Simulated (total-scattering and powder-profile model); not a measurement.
# Peak width and particle size: PbH₂O₂

PbH₂O₂ in the orthorhombic space group Pnma; a = 9.870 Å, b = 4.505 Å and c = 7.549 Å (computed by DFT). The scattering of X-rays by spheres cut from this crystal, 1, 2 and 2.4 nm across, was summed over all pairs of atoms (Debye's formula). The particles keep the crystal's positions; real surfaces would relax.

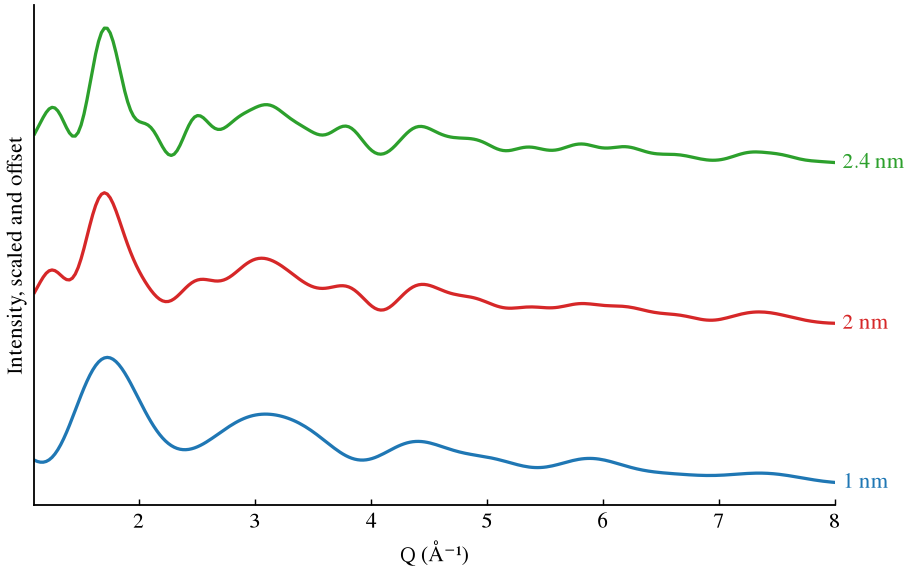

The strongest peak of the largest particle stands at 1.70 Å⁻¹. Its width at half height, counted from the valleys beside it, shrinks from 0.57 Å⁻¹ at 1 nm to 0.30 Å⁻¹ at 2.4 nm. A sphere of diameter D gives peaks about 7/D wide, 0.29 Å⁻¹ for 2.4 nm. The smallest particle has only 28 atoms, the largest 421. With so few, the lines of the crystal become broad humps. The structure is taken as given: this run doesn't tell whether it is the form that the compound takes at room conditions.
